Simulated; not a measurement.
# Magnetic state of GdZn2 from several starts

A self-consistent run ends on one state, which hangs on the start. Several orders of GdZn2 are therefore started and their energies compared.

Calculated with an electronic-structure code; PBEsol with U = 6 eV on Gd f; plane-wave spin-polarised DFT, collinear, default PAW files, self-consistent single point.

**1. The starting structure**

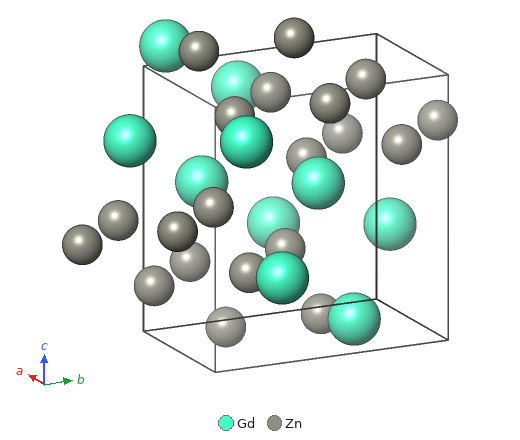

Start, viewed from a free direction; gadolinium teal, zinc grey. 2×1×1 cells are drawn. This picture shows the conventional cell, with its axes. Some periodic images of atoms are drawn too.

**2. Order 1, typed as ferro ++**

The first start has every moment pointing the same way.

Input file input.yaml:

```yaml
crystal:
  lattice:
    - [-2.232729125, 3.56464633, 3.79564344]
    - [2.232729125, -3.56464633, 3.79564344]
    - [2.232729125, 3.56464633, -3.79564344]
  atoms:
    - { symbol: Gd, position: [0.21750602, 0.46750602, 0.75], spin: 7.0 }
    - { symbol: Gd, position: [0.78249398, 0.53249398, 0.25], spin: 7.0 }
    - { symbol: Zn, position: [0.38030185, 0.83457014, 0.54573172] }
    - { symbol: Zn, position: [0.61969815, 0.16542986, 0.45426828] }
    - { symbol: Zn, position: [0.21116158, 0.16542986, 0.04573172] }
    - { symbol: Zn, position: [0.78883842, 0.83457014, 0.95426828] }
magnetization:
  spin_polarized: true
kpoints:
  mp_grid: { grid: [10, 10, 10] }
hamiltonian:
  xc: pbesol
  hubbard:
    sites: [{ species: Gd, l: f, u_eff: 6.0 }]
    projectors: ortho-atomic
scf:
  occupations: { method: fermi_dirac, width: 0.1 }
  lower_state_search: "off"
checkpoint:
  write: ground.run
  compress: false
  write_wavefunctions: false
  write_every: 100000
```

The run is started by

```sh
dft run input.yaml --threads 8 --pin off --max-ram 15360MiB --backend cpu --events-out ev --progress --plain --runs-dir out
```

Numbers of over 12 decimals in the logs are rounded to 6 here.

Output:

```text
Engine: dft, aarch64-unknown-linux-gnu
Pseudopotentials: kind: paw
Pseudopotential: Gd, paw, valence charge 18, recommended cutoff 420 eV (normal), Gd.paw
Pseudopotential: Zn, paw, valence charge 12, recommended cutoff 420 eV (normal), Zn.paw
Functional definition: PBEsol
  exchange = pbesol_x
  correlation = pbesol_c
Crystal: 6 atoms, lattice volume = 120.836 Å³
Basis set: ecut = 420 eV, 2385 PW (Γ)
Bands: 59, of which v1, the nominal top of the filled ones, is band 42 counted from 1 (41 counted from 0)
Symmetry: 8 space group operations
Space group: Imma (ITA 74), of the structure as read, at distance tolerance 4.9e-5 Å
Magnetic group: BNS 74.554 (UNI 652), of the structure as read, at distance tolerance 4.9e-5 Å
k-points: 171 of 1000
Non-local potential: Gd, projectors of the file, l = 0: 3, l = 1: 2, l = 2: 2, l = 3: 3
Non-local potential: Zn, projectors of the file, l = 0: 2, l = 1: 2, l = 2: 3, l = 3: 1
PAW form: soft (Blöchl's): semilocal exchange-correlation on the pseudo side does not see the compensation charge
PAW frozen core: Gd, regenerated for the run's functional, and the local potential with it (the file was generated under x = pbe(κ = 0.804, μ = 0.219515), c = pbe(β = 0.066725))
PAW frozen core: Zn, regenerated for the run's functional, and the local potential with it (the file was generated under x = pbe(κ = 0.804, μ = 0.219515), c = pbe(β = 0.066725))
PAW one-centre angular grid: Gd, 590 points (default); XC on 64 Gauss nodes
PAW one-centre angular grid: Zn, 590 points (default); XC on 64 Gauss nodes
Initial density: superposition of atomic densities (chi_scale 0.1, normalization cell)
Starting moments: Σ|m| = 14 μB on 2 of 6 sites
Initial wavefunctions: pseudopotential atomic-orbital guess
Functional: x = pbesol(κ = 0.804, μ = 0.123457), c = pbesol(β = 0.046)
SCF iter   1: F=—  HF=-31577.670312 eV  |F-HF|=—  |Δ(HF+E_count)|=         —  Δρ=2.24e-1 (↑1.79e-1 ↓2.24e-1)  dr2=5.61e0  dr2_m=4.38e1  M=16.102 μB ∫|m|=16.110 μB  β_m=1.00  ethr=3.10e-3  ⟨swp⟩=6.1  Hψ=78094  notcnv=0  defer=10
preconditioner: auto → Kerker (q_TF=auto, 2.568 Å⁻¹)  [metal: Δε(μ)=0.001 eV  Ē_g=10.773 eV  σ=0.100 eV  W_gap=0.00  n_scr=36 (ndim 8)  ℏωp=30.2 eV  f_vac=0.000  D(μ)=4.19/eV (n_scr^D=36)]
spin=Collinear: Kerker preconditioning applied to the charge; magnetization (m = ρ↑ − ρ↓) channel mixes plain (no charge-response kernel on spin).
SCF iter   2: F=—  HF=-31568.893268 eV  |F-HF|=—  |Δ(HF+E_count)|=    8.78e0  Δρ=3.20e-2 (↑1.34e-2 ↓3.20e-2)  dr2=1.61e0  dr2_m=2.62e-1  M=15.697 μB ∫|m|=15.711 μB  β_m=0.30  ethr=3.10e-3  ⟨swp⟩=2.5  Hψ=45506  notcnv=0  defer=1020
SCF iter   3: F=—  HF=-31575.798758 eV  |F-HF|=—  |Δ(HF+E_count)|=    6.91e0  Δρ=1.70e-2 (↑1.05e-2 ↓1.70e-2)  dr2=3.25e-1  dr2_m=1.51e-1  M=15.624 μB ∫|m|=15.635 μB  β_m=0.30  ethr=1.91e-3  ⟨swp⟩=2.3  Hψ=41647  notcnv=0  defer=1034
SCF iter   4: F=—  HF=-31578.833101 eV  |F-HF|=—  |Δ(HF+E_count)|=    3.03e0  Δρ=1.01e-2 (↑1.01e-2 ↓9.48e-3)  dr2=5.16e-2  dr2_m=9.23e-2  M=15.559 μB ∫|m|=15.568 μB  β_m=0.30  ethr=3.87e-4  ⟨swp⟩=2.5  Hψ=40910  notcnv=0  defer=1034
SCF iter   5: F=—  HF=-31580.285875 eV  |F-HF|=—  |Δ(HF+E_count)|=    1.45e0  Δρ=9.42e-3 (↑9.42e-3 ↓5.75e-3)  dr2=2.92e-2  dr2_m=5.61e-2  M=15.511 μB ∫|m|=15.519 μB  β_m=1.00  ethr=6.14e-5  ⟨swp⟩=2.9  Hψ=46450  notcnv=0  defer=487
SCF iter   6: F=—  HF=-31580.844576 eV  |F-HF|=—  |Δ(HF+E_count)|=   5.59e-1  Δρ=2.77e-3 (↑2.77e-3 ↓1.60e-3)  dr2=1.34e-2  dr2_m=1.07e-3  M=15.401 μB ∫|m|=15.409 μB  β_m=0.30  ethr=3.47e-5  ⟨swp⟩=2.1  Hψ=33207  notcnv=0  defer=482
SCF iter   7: F=—  HF=-31581.211130 eV  |F-HF|=—  |Δ(HF+E_count)|=   3.67e-1  Δρ=8.86e-4 (↑8.86e-4 ↓6.56e-4)  dr2=4.55e-4  dr2_m=4.52e-4  M=15.383 μB ∫|m|=15.391 μB  β_m=0.30  ethr=1.59e-5  ⟨swp⟩=2.1  Hψ=37023  notcnv=0  defer=482
SCF iter   8: F=—  HF=-31581.401667 eV  |F-HF|=—  |Δ(HF+E_count)|=   1.91e-1  Δρ=7.17e-4 (↑7.17e-4 ↓6.51e-4)  dr2=5.09e-4  dr2_m=3.66e-4  M=15.362 μB ∫|m|=15.370 μB  β_m=0.30  ethr=5.41e-7  ⟨swp⟩=2.5  Hψ=38161  notcnv=0  defer=480
SCF iter   9: F=—  HF=-31581.495495 eV  |F-HF|=—  |Δ(HF+E_count)|=   9.38e-2  Δρ=5.60e-4 (↑5.46e-4 ↓5.60e-4)  dr2=1.24e-4  dr2_m=3.21e-4  M=15.345 μB ∫|m|=15.353 μB  β_m=0.30  ethr=5.41e-7  ⟨swp⟩=2.0  Hψ=37422  notcnv=0  defer=480
SCF iter  10: F=—  HF=-31581.541846 eV  |F-HF|=—  |Δ(HF+E_count)|=   4.64e-2  Δρ=5.45e-4 (↑4.62e-4 ↓5.45e-4)  dr2=7.98e-5  dr2_m=2.63e-4  M=15.333 μB ∫|m|=15.342 μB  β_m=0.30  ethr=1.47e-7  ⟨swp⟩=2.1  Hψ=37257  notcnv=0  defer=480
[...]
SCF iter  12: F=—  HF=-31581.576376 eV  |F-HF|=—  |Δ(HF+E_count)|=   1.16e-2  Δρ=4.55e-4 (↑4.55e-4 ↓3.86e-4)  dr2=8.45e-6  dr2_m=1.94e-4  M=15.316 μB ∫|m|=15.324 μB  β_m=0.30  ethr=1.68e-8  ⟨swp⟩=2.6  Hψ=40560  notcnv=0  defer=480
SCF iter  13: F=—  HF=-31581.582214 eV  |F-HF|=—  |Δ(HF+E_count)|=   5.84e-3  Δρ=3.45e-4 (↑3.45e-4 ↓3.41e-4)  dr2=4.89e-7  dr2_m=1.30e-4  M=15.309 μB ∫|m|=15.317 μB  β_m=0.30  ethr=1.01e-8  ⟨swp⟩=2.5  Hψ=36904  notcnv=0  defer=480
Mixer restart at iter 13: flushing history
spin-set hold released at iteration 13 (site moments contracting): the magnetisation degrees of freedom join the quasi-Newton model from the next iteration; the mixer history was flushed
SCF iter  14: F=—  HF=-31581.585152 eV  |F-HF|=—  |Δ(HF+E_count)|=   2.94e-3  Δρ=2.90e-4 (↑2.77e-4 ↓2.90e-4)  dr2=1.09e-6  dr2_m=8.88e-5  M=15.303 μB ∫|m|=15.312 μB  β_m=0.65  ethr=5.82e-10  ⟨swp⟩=3.1  Hψ=48884  notcnv=0  defer=480
SCF iter  15: F=—  HF=-31581.588183 eV  |F-HF|=—  |Δ(HF+E_count)|=   3.03e-3  Δρ=1.16e-4 (↑1.16e-4 ↓7.24e-5)  dr2=1.21e-5  dr2_m=9.02e-6  M=15.283 μB ∫|m|=15.291 μB  β_m=0.69  ethr=5.82e-10  ⟨swp⟩=4.0  Hψ=53970  notcnv=0  defer=480
SCF iter  16: F=—  HF=-31581.588192 eV  |F-HF|=—  |Δ(HF+E_count)|=   8.46e-6  Δρ=4.86e-5 (↑4.86e-5 ↓4.53e-5)  dr2=3.56e-6  dr2_m=2.06e-6  M=15.279 μB ∫|m|=15.288 μB  β_m=0.79  ethr=5.82e-10  ⟨swp⟩=3.0  Hψ=42911  notcnv=0  defer=480
SCF iter  17: F=—  HF=-31581.588198 eV  |F-HF|=—  |Δ(HF+E_count)|=   6.27e-6  Δρ=3.08e-5 (↑3.08e-5 ↓1.94e-5)  dr2=2.45e-6  dr2_m=5.13e-7  M=15.276 μB ∫|m|=15.285 μB  β_m=0.82  ethr=5.82e-10  ⟨swp⟩=3.0  Hψ=38122  notcnv=0  defer=480
SCF iter  18: F=—  HF=-31581.588199 eV  |F-HF|=—  |Δ(HF+E_count)|=   1.28e-6  Δρ=1.22e-5 (↑1.22e-5 ↓1.21e-5)  dr2=5.14e-7  dr2_m=5.39e-8  M=15.274 μB ∫|m|=15.282 μB  β_m=0.82  ethr=5.82e-10  ⟨swp⟩=2.9  Hψ=35426  notcnv=0  defer=480
SCF iter  19: F=—  HF=-31581.588199 eV  |F-HF|=—  |Δ(HF+E_count)|=   1.24e-7  Δρ=9.08e-6 (↑9.08e-6 ↓7.96e-6)  dr2=2.79e-7  dr2_m=3.86e-9  M=15.273 μB ∫|m|=15.282 μB  β_m=0.68  ethr=5.82e-10  ⟨swp⟩=2.0  Hψ=32606  notcnv=0  defer=480
SCF iter  20: F=-31581.588199 eV  HF=-31581.588199 eV  |F-HF|=2.55e-8  |Δ(HF+E_count)|=   1.15e-7  Δρ=2.08e-6 (↑1.91e-6 ↓2.08e-6)  dr2=1.94e-8  dr2_m=2.09e-10  M=15.272 μB ∫|m|=15.281 μB  ethr=1.19e-10  ⟨swp⟩=1.7  Hψ=52942  notcnv=0
SCF 1 converged in 20 iterations: F = -31581.588199 eV  dr2 = 1.94e-8
  greatest PAW one-centre occupation: 0.998 electrons in one spin orbital (limit 2), on the Gd atom at site 1 (counted from 0), in its partial waves of l = 0
SCF converged after 20 iterations
Magnetization: 15.2725 μB (49.6362 up, 34.3638 down)
Absolute magnetization: 15.2843 μB (∫|ρ↑−ρ↓|, with the PAW one-centre terms)
Spin contamination: 0.0426 ħ² per cell (⟨S²⟩ above its minimum at these occupations)
Per-site moments (μB) at R_I (Å): [(7.208413, 1.262233), (7.208413, 1.262233), (0.017957, 1.062435), (0.017957, 1.062435), (0.017957, 1.062435), (0.017957, 1.062435)]
Free energy (F): -31581.588199 eV
Harris-Foulkes:  -31581.588199 eV  (|F-HF|=2.55e-8)
Internal energy: -31581.435470 eV  (E = F + TS)
E sigma→0 (E₀):  -31581.511834 eV
Entropy (-TS):   -0.152730 eV (-25.455 meV/atom)
Fermi energy:    11.895880 eV
--- Per-component energies (eV) ---
  E_band       = 132.870654
  E_kinetic    = 1337.842816
  E_local      = -10247.482371  (includes V_loc(G=0)·N_el)
  E_nonlocal   = 3012.070333
  E_hartree    = 4275.477922
  E_xc         = -1013.142790
  E_vxc        = -723.679797  (∫ρ·V_xc dr)
  E_hubbard    = 0.144662  (on-site DFT+U / exact-exchange correction)
  E_vhub       = -41.782126  (the Hubbard potential's part of the band-sum identity)
  E_paw        = -19831.715196  (= ΣΔE_a)
  E_vpaw       = -1755.040989  (= ΣTr[D̂ρ^β])
  E_aug_tail   = -0.001457  (compensation charges beyond the density's cutoff)
  E_ewald      = -9119.141150
  E_core_change = 4.511761  (= ΣΔE_core)
  E_smearing   = -0.152730  (= −TS)
  E_closure    = 0.000000  (closes the sum)
  Σ components = -31581.588199   (vs F -31581.588199, Δ=0.00e0)
Occupation matrices written to <dir>
```

The job ended after 54 s (8 threads of Arm Neoverse V1, shared host; peak memory 2.2 GiB).

Site moment by atom:

| atom | site moment (μB) |
| --- | --- |
| Gd1 | 7.21 |
| Gd2 | 7.21 |
| Zn3 | 0.02 |
| Zn4 | 0.02 |
| Zn5 | 0.02 |
| Zn6 | 0.02 |

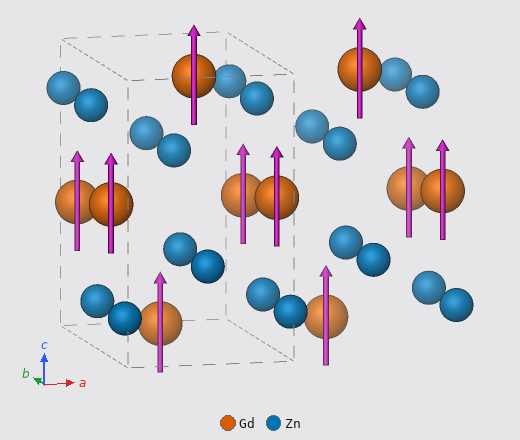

Site moment as arrows, the longest 7.21 μB. Up and down stand for the sign. Arrows give size and sign along the axis of quantisation, drawn up and down the page. 2×1×1 conventional cells are drawn. Some periodic images of atoms are drawn too.

The run ends ferromagnetic, with moments up to 7.21 μB.

**3. Run 2 (antiferro +−)**

Now an order with opposed moments, at the same cutoff and smearing.

Edit input.yaml of step 2 so:

```diff
@@ -7,3 +7,3 @@
     - { symbol: Gd, position: [0.21750602, 0.46750602, 0.75], spin: 7.0 }
-    - { symbol: Gd, position: [0.78249398, 0.53249398, 0.25], spin: 7.0 }
+    - { symbol: Gd, position: [0.78249398, 0.53249398, 0.25], spin: -7.0 }
     - { symbol: Zn, position: [0.38030185, 0.83457014, 0.54573172] }
```

Output:

```text
[...]
Crystal: 6 atoms, lattice volume = 120.836 Å³
Basis set: ecut = 420 eV, 2385 PW (Γ)
Bands: 59, of which v1, the nominal top of the filled ones, is band 42 counted from 1 (41 counted from 0)
Symmetry: 4 space group operations
[...]
k-points: 171 of 1000 (time reversal used)
[...]
Starting moments: Σ|m| = 14 μB on 2 of 6 sites
Starting magnetic order: antiferromagnet; an inversion exchanges its spin sublattices: spin-degenerate at every k-point
[...]
SCF iter   1: F=—  HF=-31577.676669 eV  |F-HF|=—  |Δ(HF+E_count)|=         —  Δρ=2.03e-1 (↑2.03e-1 ↓2.03e-1)  dr2=5.69e0  dr2_m=4.38e1  M=-0.000 μB ∫|m|=15.424 μB  β_m=1.00  ethr=3.10e-3  ⟨swp⟩=5.6  Hψ=76511  notcnv=0  defer=427
[...]
SCF iter   9: F=—  HF=-31581.453638 eV  |F-HF|=—  |Δ(HF+E_count)|=   9.41e-2  Δρ=5.30e-4 (↑5.30e-4 ↓5.30e-4)  dr2=1.23e-4  dr2_m=2.73e-4  M=0.000 μB ∫|m|=14.866 μB  β_m=0.30  ethr=3.44e-7  ⟨swp⟩=2.0  Hψ=38013  notcnv=0  defer=509
[...]
spin-set hold released at iteration 9 (settled: charge residual and site-moment steps within their bounds): the magnetisation degrees of freedom join the quasi-Newton model from the next iteration; the mixer history was flushed
SCF iter  10: F=—  HF=-31581.499570 eV  |F-HF|=—  |Δ(HF+E_count)|=   4.59e-2  Δρ=4.68e-4 (↑4.68e-4 ↓4.68e-4)  dr2=4.10e-5  dr2_m=2.31e-4  M=0.000 μB ∫|m|=14.859 μB  β_m=0.65  ethr=1.46e-7  ⟨swp⟩=2.2  Hψ=38150  notcnv=0  defer=519
[...]
SCF iter  16: F=-31581.545789 eV  HF=-31581.545789 eV  |F-HF|=4.87e-9  |Δ(HF+E_count)|=   6.75e-8  Δρ=1.77e-6 (↑1.77e-6 ↓1.77e-6)  dr2=1.38e-8  dr2_m=1.16e-9  M=0.000 μB ∫|m|=14.833 μB  ethr=1.19e-10  ⟨swp⟩=3.0  Hψ=49233  notcnv=0
SCF 1 converged in 16 iterations: F = -31581.545789 eV  dr2 = 1.38e-8
[...]
SCF converged after 16 iterations
Magnetization: 0.0000 μB (42.0000 up, 42.0000 down)
Absolute magnetization: 14.8417 μB (∫|ρ↑−ρ↓|, with the PAW one-centre terms)
[...]
Per-site moments (μB) at R_I (Å): [(7.144903, 1.262233), (-7.144903, 1.262233), (-0.00711012, 1.062435), (0.00711012, 1.062435), (0.00711012, 1.062435), (-0.00711012, 1.062435)]
Free energy (F): -31581.545789 eV
[...]
Internal energy: -31581.394366 eV  (E = F + TS)
E sigma→0 (E₀):  -31581.470078 eV
Entropy (-TS):   -0.151422 eV (-25.237 meV/atom)
Fermi energy:    11.897514 eV
[...]
Occupation matrices written to <dir>
```

It took 74 s on 8 threads; peak memory 2.2 GiB.

Site moment by atom:

| atom | site moment (μB) |
| --- | --- |
| Gd1 | 7.14 |
| Gd2 | -7.14 |
| Zn3 | -0.01 |
| Zn4 | 0.01 |
| Zn5 | 0.01 |
| Zn6 | -0.01 |

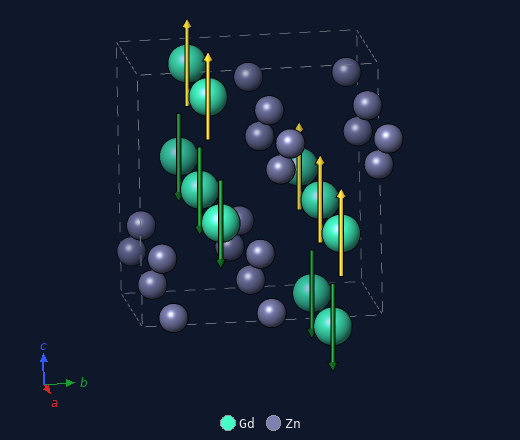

Site moment as arrows, the longest 7.14 μB. Up and down stand for the sign. Arrows give size and sign along the axis of quantisation, drawn up and down the page. The two directions have two colours. 2×1×1 conventional cells are drawn. Some periodic images of atoms are drawn too.

The run ends antiferromagnetic, with moments up to 7.14 μB, 7.07 meV an atom above the first run in free energy.

**4. Order 3, typed as antiferro q=(0,0,1/2) +−+−**

Wavevectors q are in fractions of the reciprocal vectors of the first cell as typed.

The cell is doubled to 12 atoms to hold this order.

input.yaml, the sections that differ from step 3:

```yaml
crystal:
  lattice:
    - [-2.232729125, 3.56464633, 3.79564344]
    - [2.232729125, -3.56464633, 3.79564344]
    - [4.46545825, 7.12929266, -7.59128688]
  atoms:
    - { symbol: Gd, position: [0.21750602, 0.46750602, 0.375], spin: 7.0 }
    - { symbol: Gd, position: [0.21750602, 0.46750602, 0.875], spin: -7.0 }
    - { symbol: Gd, position: [0.78249398, 0.53249398, 0.125], spin: 7.0 }
    - { symbol: Gd, position: [0.78249398, 0.53249398, 0.625], spin: -7.0 }
    - { symbol: Zn, position: [0.38030185, 0.83457014, 0.27286586] }
    - { symbol: Zn, position: [0.38030185, 0.83457014, 0.77286586] }
    - { symbol: Zn, position: [0.61969815, 0.16542986, 0.22713414] }
    - { symbol: Zn, position: [0.61969815, 0.16542986, 0.72713414] }
    - { symbol: Zn, position: [0.21116158, 0.16542986, 0.02286586] }
    - { symbol: Zn, position: [0.21116158, 0.16542986, 0.52286586] }
    - { symbol: Zn, position: [0.78883842, 0.83457014, 0.47713414] }
    - { symbol: Zn, position: [0.78883842, 0.83457014, 0.97713414] }
kpoints:
  mp_grid: { grid: [10, 10, 5] }
# magnetization, hamiltonian, scf, checkpoint: as in step 3
```

Output:

```text
[...]
Crystal: 12 atoms, lattice volume = 241.673 Å³
Basis set: ecut = 420 eV, 4737 PW (Γ)
Bands: 118, of which v1, the nominal top of the filled ones, is band 84 counted from 1 (83 counted from 0)
Symmetry: 2 space group operations
[...]
k-points: 252 of 500
[...]
Starting moments: Σ|m| = 28 μB on 4 of 12 sites
[...]
Free energy (F): -63163.111044 eV
[...]
Internal energy: -63162.805455 eV  (E = F + TS)
E sigma→0 (E₀):  -63162.958250 eV
Entropy (-TS):   -0.305589 eV (-25.466 meV/atom)
Fermi energy:    11.891663 eV
[...]
Occupation matrices written to <dir>
[key lines of the parts left out:]
SCF converged after 16 iterations
Magnetization: 0.0000 μB (84.0000 up, 84.0000 down)
```

Elapsed: 2.3 min, on 8 threads; peak memory 9.4 GiB.

Site moment by atom:

| atom | site moment (μB) |
| --- | --- |
| Gd1 | 7.16 |
| Gd2 | -7.16 |
| Gd3 | 7.16 |
| Gd4 | -7.16 |
| Zn5 | 0.00 |
| Zn6 | 0.00 |
| Zn7 | 0.00 |
| Zn8 | 0.00 |
| Zn9 | 0.00 |
| Zn10 | 0.00 |
| Zn11 | 0.00 |
| Zn12 | 0.00 |

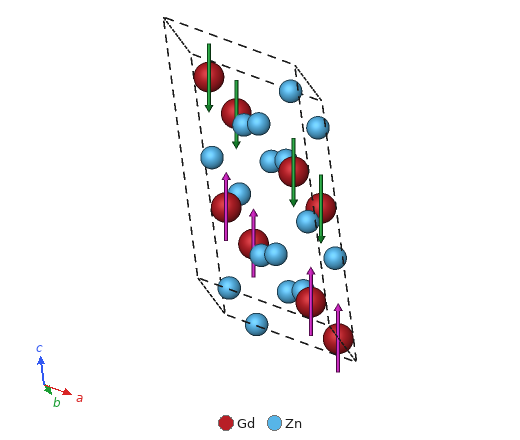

Site moment as arrows, the longest 7.16 μB. Up and down stand for the sign. Arrows give size and sign along the axis of quantisation, drawn up and down the page. The two directions have two colours. 1×2×1 cells are drawn.

The run ends antiferromagnetic, with moments up to 7.16 μB, 5.45 meV an atom above the first run in free energy.

**5. Order 4, typed as antiferro q=(1/2,1/2,1/2) +−−+**

A self-consistent run from these starting moments shows which magnetic state they lead to.

This order needs a doubled cell of 12 atoms.

This run holds the same structure in another cell (a 5.666 → 11.331 Å, b 5.666 → 7.591 Å, c 11.331 → 7.129 Å, α 133.6 → 90.0°, β 102.0 → 51.0°, γ 95.9 → 47.9°).

input.yaml, the sections that differ from step 4:

```yaml
crystal:
  lattice:
    - [-4.46545825, 7.12929266, 7.59128688]
    - [0.0, 0.0, 7.59128688]
    - [0.0, 7.12929266, 0.0]
  atoms:
    - { symbol: Gd, position: [0.5, 0.46750602, 0.75], spin: 7.0 }
    - { symbol: Gd, position: [0.0, 0.46750602, 0.75], spin: -7.0 }
    - { symbol: Gd, position: [0.0, 0.53249398, 0.25], spin: -7.0 }
    - { symbol: Gd, position: [0.5, 0.53249398, 0.25], spin: 7.0 }
    - { symbol: Zn, position: [0.499999995, 0.83457014, 0.54573172] }
    - { symbol: Zn, position: [0.999999995, 0.83457014, 0.54573172] }
    - { symbol: Zn, position: [5.0e-09, 0.16542986, 0.45426828] }
    - { symbol: Zn, position: [0.500000005, 0.16542986, 0.45426828] }
    - { symbol: Zn, position: [0.0, 0.16542986, 0.04573172] }
    - { symbol: Zn, position: [0.5, 0.16542986, 0.04573172] }
    - { symbol: Zn, position: [0.5, 0.83457014, 0.95426828] }
    - { symbol: Zn, position: [0.0, 0.83457014, 0.95426828] }
kpoints:
  mp_grid: { grid: [5, 10, 10] }
# magnetization, hamiltonian, scf, checkpoint: as in step 4
```

Output:

```text
[...]
Free energy (F): -63163.114865 eV
[...]
Internal energy: -63162.814061 eV  (E = F + TS)
E sigma→0 (E₀):  -63162.964463 eV
Entropy (-TS):   -0.300803 eV (-25.067 meV/atom)
Fermi energy:    11.896734 eV
[...]
Occupation matrices written to <dir>
[key lines of the parts left out:]
SCF converged after 16 iterations
Magnetization: 0.0000 μB (84.0000 up, 84.0000 down)
```

Elapsed: 54 s, on 8 threads; peak memory 4.8 GiB.

The run ends antiferromagnetic, with moments up to 7.16 μB, 5.13 meV an atom above the first run in free energy.

[end of part 1 of 2]

[Logs and program files are shortened in this print: banners, set-up blocks, solver, clock and traceback lines can be left out without a mark of their own.]

[Logs are printed without paths, hosts, clocks, repeated set-up lines and the standing remarks that a program may print on its own settings, such as how far it seeks lower states.]

[Hosts, paths, dates, database ids (printed as entryN), source tags and the programs' standing remarks are cut or masked in the printed files.]

[Where a cell is said to come from a database of computed structures, the database is the Materials Project.]
